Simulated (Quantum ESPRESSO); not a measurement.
# SiC (Moissanite 3C): phonons by level of theory, part 4 of 4

Aim: how far do the phonons of SiC (Moissanite 3C) hang on the functional and the potentials?

Quantum ESPRESSO 7.5; DFT LDA, scalar-relativistic, plane waves, PseudoDojo norm-conserving pseudopotentials.

So far, mean static dielectric tensor (ions relaxed, fixed cell): step 6 (modes with the sum rule) 10.3; step 11 (PBE PseudoDojo norm-conserving, cell volume +3.8 %) 10.3.

### 15. Ground state, PBEsol, PseudoDojo NC

Level of this step: DFT PBEsol, scalar-relativistic, plane waves, PseudoDojo norm-conserving pseudopotentials (Quantum ESPRESSO).

Contents of scf.in:

```
&control
   calculation = 'scf'
   prefix = 'x'
   outdir = './tmp'
   pseudo_dir = './pseudo'
   tprnfor = .true.
   tstress = .true.
/
&system
   ibrav = 0
   nat = 2
   ntyp = 2
   ecutwfc = 82.0
   occupations = 'fixed'
   nbnd = 6
/
&electrons
   conv_thr = 1.0d-12
   mixing_beta = 0.7
   electron_maxstep = 100
/
ATOMIC_SPECIES
 Si     28.0850  Si.upf
 C      12.0110  C.upf
CELL_PARAMETERS angstrom
     0.000000000    2.178703939    2.178703939
     2.178703939    0.000000000    2.178703939
     2.178703939    2.178703939    0.000000000
ATOMIC_POSITIONS crystal
 Si     0.000000000   0.000000000   0.000000000
 C      0.250000000   0.250000000   0.250000000
K_POINTS automatic
 10 10 10 0 0 0
```

On the command line:

```
$ OMP_NUM_THREADS=1 mpirun -n 4 pw.x -nk 4 -in scf.in > scf.out
```

Log:

```text
[banners, grids, parts of the stress and lines that vanish by symmetry left out]
[banner, memory and clock lines left out]
Program PWSCF v.7.5

[...]
kinetic-energy cutoff     =      82.0000  Ry
     charge density cutoff     =     328.0000  Ry
     scf convergence threshold =      1.0E-12
[...]
Exchange-correlation= PBESOL
                           (   1   4  10   8   0   0   0)
[...]
24 Sym. Ops. (no inversion) found
[...]
number of k points=    47
[...]
End of self-consistent calculation
[...]
highest occupied, lowest unoccupied level (ev):     9.4437   10.6837
!    total energy              =     -20.51235497 Ry
[...]
convergence has been achieved in  18 iterations
[...]
atom    1 type  1   force =    -0.00000000    0.00000000   -0.00000000
     atom    2 type  2   force =     0.00000000   -0.00000000    0.00000000
     Total force =     0.000000     Total SCF correction =     0.000000
[...]
total   stress  (Ry/bohr**3)                   (kbar)     P=       -0.65
[...]
XML data file, charge density, pseudopotentials, collected wavefunctions
```

Run time: 8.1 s. Hardware: 4 MPI ranks of Intel Xeon at 2.70GHz, shared host.

This step gave:

```yaml
pressure: -0.065 GPa
```

### 16. Linear response at Γ, PBEsol, PseudoDojo NC

It starts from a fresh copy of the ground state of step 15.

Contents of ph.in:

```
phonons
&inputph
   prefix = 'x'
   outdir = './tmp'
   fildyn = 'g.dyn'
   tr2_ph = 1.0d-18
   epsil = .true.
/
0.000000000000 0.000000000000 0.000000000000
```

On the command line:

```
$ OMP_NUM_THREADS=1 mpirun -n 4 ph.x -nk 4 -in ph.in > ph.out
```

Log:

```text
[banners, grids, parts of the stress and lines that vanish by symmetry left out]
[banner, memory and clock lines left out]
Program PHONON v.7.5

[...]
Exchange-correlation= PBESOL
                           (   1   4  10   8   0   0   0)
[...]
kinetic-energy cut-off    =      82.0000  Ry
     charge density cut-off    =     328.0000  Ry
     convergence threshold     =      1.0E-18
[...]
Exchange-correlation= PBESOL
                           (   1   4  10   8   0   0   0)
[...]
q = (   0.0000000   0.0000000   0.0000000 )
     25 Sym.Ops. (with q -> -q+G )
     G cutoff =  281.6685  (  14067 G-vectors)     FFT grid: ( 36, 36, 36)
     number of k points=    47
[...]
Mode symmetry, T_d (-43m)  point group:
[...]
Dielectric constant
[...]
End of electric fields calculation
          Dielectric constant in cartesian axis
          (       7.057825848      -0.000000000      -0.000000000 )
[...]
Ey  (        0.00000        2.70142        0.00000 )
      Ez  (       -0.00000        0.00000        2.70142 )
           atom    2  C     Mean Z*:       -2.70929
      Ex  (       -2.70929        0.00000        0.00000 )
      Ey  (        0.00000       -2.70929        0.00000 )
      Ez  (        0.00000        0.00000       -2.70929 )
          Effective charges Sum: Mean:       -0.00787
[...]
Effective charges (d Force / dE) in cartesian axis with asr applied:
           atom    1  Si    Mean Z*:        2.70536
[...]
atom    2  C     Mean Z*:       -2.70536
[...]
q = (    0.000000000   0.000000000   0.000000000 )
[...]
freq (    1) =      -0.174748 [THz] =      -5.828964 [cm-1]
     freq (    2) =      -0.174748 [THz] =      -5.828964 [cm-1]
     freq (    3) =      -0.174748 [THz] =      -5.828964 [cm-1]
     freq (    4) =      23.644171 [THz] =     788.684636 [cm-1]
     freq (    5) =      23.644171 [THz] =     788.684636 [cm-1]
     freq (    6) =      23.644171 [THz] =     788.684636 [cm-1]
[...]
Mode symmetry, T_d (-43m)  point group:
     freq (   1-   3) =         -5.8  [cm-1]   --> T_2  G_15 P_4   I+R
     freq (   4-   6) =        788.7  [cm-1]   --> T_2  G_15 P_4   I+R
```

Elapsed: 47 s, on 4 MPI ranks; 3.1 min of CPU time.

Read from the output:

- miss of the charge sum rule: 0.007870 e
- largest acoustic frequency at the zone centre before the sum rule: -5.83 cm⁻¹
- highest optical zone-centre mode (no LO-TO term): 788.7 cm⁻¹
- lowest optical zone-centre mode: 788.7 cm⁻¹
- mean high-frequency dielectric constant: 7.058
- largest Born charge in size (third of the trace): 2.709 e

Born charge (rows field, columns displacement), before the sum rule (e), principal values of the symmetric part by kind of site:

```
atom  atoms with these values    low  middle   high   mean
 Si1                        1   2.70    2.70   2.70   2.70
  C2                        1  -2.71   -2.71  -2.71  -2.71
```

In full for C2:

```
-2.71  0.00  0.00
 0.00 -2.71  0.00
 0.00  0.00 -2.71
```

The acoustic modes at Γ come out as far as 5.8 cm⁻¹ from zero, where they should vanish, a small numerical error; the Born charges miss their sum rule by 0.0079 e, which is good.

### 17. Zone-centre analysis, PBEsol, PseudoDojo NC

Contents of dynmat.in:

```
&input
   fildyn = 'g.dyn'
   asr = 'simple'
   fileig = 'dynmat.eig'
   lperm = .true.
/
```

On the command line:

```
$ dynmat.x -in dynmat.in > dynmat.out
```

Log:

```text
[banners, grids, parts of the stress and lines that vanish by symmetry left out]
[banner, memory and clock lines left out]
Program DYNMAT v.7.5

     Reading Dynamical Matrix from file g.dyn
     ...Force constants read
     ...epsilon and Z* read
     A direction for q was not specified:TO-LO splitting will be absent

     Polarizability (A^3 units)
     multiply by 0.331205 for Clausius-Mossotti correction
         9.970836   -0.000000   -0.000000
        -0.000000    9.970836    0.000000
[...]
IR activities are in (D/A)^2/amu units

# mode   [cm-1]    [THz]      IR
    1      0.00    0.0000    0.0000
    2      0.00    0.0000    0.0000
    3      0.00    0.0000    0.0000
    4    788.73   23.6455   20.0708
    5    788.73   23.6455   20.0708
    6    788.73   23.6455   20.0708

Electronic dielectric permittivity tensor (relative, adimensional)
[...]
... with zone-center polar mode contributions
[...]
0.000000   10.384699    0.000000
         0.000000    0.000000   10.384699
```

Wall time 0.89 s (1 thread).

This step gave:

| Property | Result |
| --- | --- |
| mean static dielectric constant | 10.38 |

Unit eigenvectors of the mass-weighted matrix after the sum rule; no LO-TO term. The modes at Γ (shares of kinetic energy by element, %):

```
mode  frequency (cm⁻¹)  symmetry  Si %  C %
   1               0.0  acoustic    70   30
   2               0.0  acoustic    70   30
   3               0.0  acoustic    70   30
   4             788.7        T2    30   70
   5             788.7        T2    30   70
   6             788.7        T2    30   70
```

With PBEsol and PseudoDojo NC the highest optical mode lies at 789 cm⁻¹, -1.2 % from the first level, in a cell 2.2 % larger.

### 18. Check by a frozen phonon, PBEsol, PseudoDojo NC

The atoms are moved along one mode, by 0.015 Å at most in any Cartesian component, and the restoring forces give its frequency without the response code: a check of the response kernel of this functional.

Contents of frozen.in:

```
&control
   calculation = 'scf'
   prefix = 'x'
   outdir = './tmp'
   pseudo_dir = './pseudo'
   tprnfor = .true.
/
&system
   ibrav = 0
   nat = 2
   ntyp = 2
   ecutwfc = 82.0
   occupations = 'fixed'
   nbnd = 6
/
&electrons
   conv_thr = 1.0d-11
   mixing_beta = 0.7
   electron_maxstep = 100
/
ATOMIC_SPECIES
 Si     28.0850  Si.upf
 C      12.0110  C.upf
CELL_PARAMETERS angstrom
     0.000000000    2.178703939    2.178703939
     2.178703939    0.000000000    2.178703939
     2.178703939    2.178703939    0.000000000
ATOMIC_POSITIONS crystal
 Si     0.001472202  -0.001472202  -0.001472202
 C      0.246557586   0.253442414   0.253442414
K_POINTS automatic
 10 10 10 0 0 0
```

On the command line:

```
$ OMP_NUM_THREADS=1 mpirun -n 4 pw.x -nk 4 -in frozen.in > frozen.out
```

Log:

```text
[banners, grids, parts of the stress and lines that vanish by symmetry left out]
[banner, memory and clock lines left out]
Program PWSCF v.7.5

[...]
kinetic-energy cutoff     =      82.0000  Ry
     charge density cutoff     =     328.0000  Ry
     scf convergence threshold =      1.0E-11
[...]
Exchange-correlation= PBESOL
                           (   1   4  10   8   0   0   0)
[...]
4 Sym. Ops. (no inversion) found
[...]
number of k points=   171
[...]
c_bands:  1 eigenvalues not converged
[...]
End of self-consistent calculation
[...]
highest occupied, lowest unoccupied level (ev):     9.5433   10.6823
!    total energy              =     -20.51203070 Ry
[...]
convergence has been achieved in  12 iterations
[...]
atom    1 type  1   force =     0.01602117   -0.00000000    0.00000000
     atom    2 type  2   force =    -0.01602117    0.00000000   -0.00000000
     Total force =     0.022657     Total SCF correction =     0.000000

     XML data file, charge density, pseudopotentials, collected wavefunctions
```

Elapsed: 12 s, on 4 MPI ranks.

Numbers from this step:

| Item | Value |
| --- | --- |
| gap on the k-mesh | 1.139 eV |
| frequency from the forces | 788.5 cm⁻¹ |
| frequency from linear response | 788.7 cm⁻¹ |

The forces give 788.5 cm⁻¹ against 788.7 cm⁻¹ from linear response after the sum rule.

### 19. Modes along a direction of q (0 0 1)

Contents of dynmat.in:

```
&input
   fildyn = 'g.dyn'
   asr = 'simple'
   fileig = 'dynmat.eig'
   q(1) = 0.0
   q(2) = 0.0
   q(3) = 1.0
/
```

On the command line:

```
$ dynmat.x -in dynmat.in > dynmat.out
```

Log:

```text
[banner, memory and clock lines left out]
Program DYNMAT v.7.5

     Reading Dynamical Matrix from file g.dyn
     ...Force constants read
     ...epsilon and Z* read

     Polarizability (A^3 units)
     multiply by 0.331205 for Clausius-Mossotti correction
         9.970836   -0.000000   -0.000000
        -0.000000    9.970836    0.000000
        -0.000000   -0.000000    9.970836

     IR activities are in (D/A)^2/amu units

# mode   [cm-1]    [THz]      IR
    1      0.00    0.0000    0.0000
    2      0.00    0.0000    0.0000
    3      0.00    0.0000    0.0000
    4    788.73   23.6455   20.0708
    5    788.73   23.6455   20.0708
    6    956.73   28.6821   20.0708
```

Run time: 0.71 s. Hardware: 1 thread.

Numbers from this step:

```yaml
highest_mode_moved_by_the_lo_to_term: 956.7 cm⁻¹
```

Zone-centre frequencies as printed; negative means imaginary. Modes:

```
mode  frequency (cm⁻¹)
   1                 0
   2                 0
   3                 0
   4             788.7
   5             788.7
   6             956.7
```

The field moves one mode, from 789 to 957 cm⁻¹; the others stay.

### 20. All levels side by side

Simple sum rule. Levels:

```
functional                  potentials  ecutwfc (Ry)    k mesh  volume (Å³/atom)  pressure (GPa)  gap (eV)  optical mode 1 (cm⁻¹)  optical mode 2 (cm⁻¹)  optical mode 3 (cm⁻¹)  mean ε∞  CPU time (s)
       LDA  PseudoDojo norm-conserving            82  10x10x10             10.12           -0.07      1.31                  798.1                  798.1                  798.1    6.908           274
       PBE  PseudoDojo norm-conserving            82  10x10x10              10.5           -0.07     1.376                    777                    777                    777    6.992         252.2
    PBEsol  PseudoDojo norm-conserving            82  10x10x10             10.34           -0.07      1.24                  788.7                  788.7                  788.7    7.058         216.6
```

### 21. Results

| Property | Result |
| --- | --- |
| space group after relaxation | F-43m |
| volume per atom | 10.1 Å³ |
| gap on the k-mesh | 1.31 eV |
| highest optical zone-centre mode (no LO-TO term) | 798.1 cm⁻¹ |
| highest mode moved by the LO-TO term | 973.4 cm⁻¹ |
| mean high-frequency dielectric constant | 6.91 |
| largest Born charge in size (third of the trace) | 2.73 e |
| mean static dielectric constant | 10.3 |
| imaginary optical modes at the zone centre, first level (no q mesh in this session) | none |
| highest listed optical mode, LDA with PseudoDojo NC | 798.1 cm⁻¹ |
| highest listed optical mode, PBE with PseudoDojo NC | 777.0 cm⁻¹ |
| highest listed optical mode, PBEsol with PseudoDojo NC | 788.7 cm⁻¹ |

In words: Counted from their means, the levels span 3.7 % in volume and 2.7 % in the highest listed mode. Levels with a larger cell give a softer mode. At the LDA level the optical modes of SiC (Moissanite 3C) at the zone centre (no LO-TO term) lie at 798 cm⁻¹. Along the directions run, the highest mode that the macroscopic field moves lies at 973 cm⁻¹. Lattice motion raises the mean dielectric constant from 6.908 to 10.27. The Lyddane-Sachs-Teller relation holds: (ωLO/ωTO)² is 1.49 and ε₀/ε∞ is 1.49. These are harmonic frequencies at zero temperature: anharmonic shifts and linewidths and thermal expansion are left out.

Computed beside measured:

```
                         quantity  measured  LDA PseudoDojo norm-conserving, Quantum ESPRESSO  PBE PseudoDojo norm-conserving, Quantum ESPRESSO  PBEsol PseudoDojo norm-conserving, Quantum ESPRESSO
           lattice constant a (Å)     4.357                                    4.326 (-0.7 %)                                    4.380 (+0.5 %)                                       4.357 (+0.0 %)
          ε∞ (mean of the tensor)      6.49                                     6.91 (+6.4 %)                                     6.99 (+7.7 %)                                        7.06 (+8.7 %)
infrared mode, TO at Gamma (cm⁻¹)     797.5                                      798 (+0.1 %)                                      777 (-2.6 %)                                         789 (-1.1 %)
```

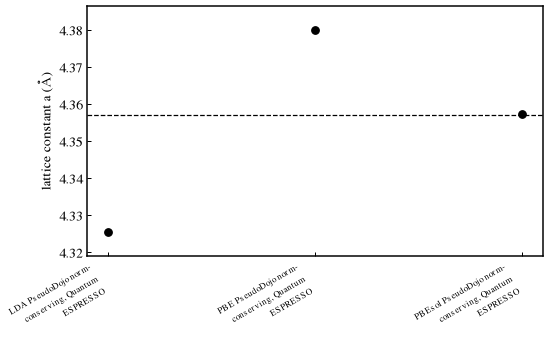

The lattice constant a by level; the dashed line is the measured value.

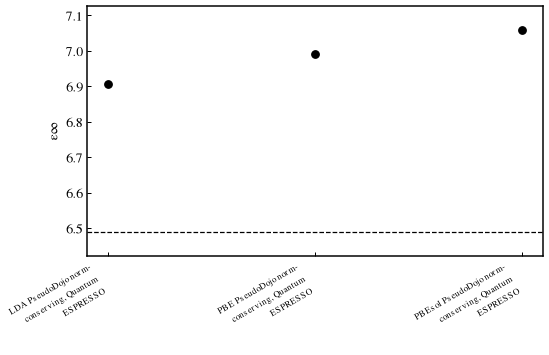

The ε∞ by level; the dashed line is the measured value.

Measured values from arxiv:1210.3244 (2012), arxiv:astro-ph/9903031 (1999) and arxiv:0803.1210 (2008).

How well it matches: The lattice constant a is off by -0.7 % at LDA PseudoDojo norm-conserving, Quantum ESPRESSO: fair agreement. Of the levels listed, nearest comes PBEsol PseudoDojo norm-conserving, Quantum ESPRESSO (+0.0 %). The ε∞ is off by +6.4 % at LDA PseudoDojo norm-conserving, Quantum ESPRESSO: good agreement. The infrared mode is off by +0.1 % at LDA PseudoDojo norm-conserving, Quantum ESPRESSO: good agreement. The grades are ours: good and fair within 0.7 and 1.5 % for the lattice constant a, 7 and 18 % for the ε∞ and 3 and 7 % for the infrared mode. Zero-point motion and thermal expansion (measured at up to 292 K) are not in the computed lattice constants and infrared mode.

[Host names and launcher messages were left out of these logs when they were recorded.]

[Logs are printed without paths, hosts, clocks, repeated set-up lines and the standing remarks that a program may print on its own settings, such as how far it seeks lower states.]

[Hosts, paths, dates, database ids (printed as entryN), source tags and the programs' standing remarks are cut or masked in the printed files.]
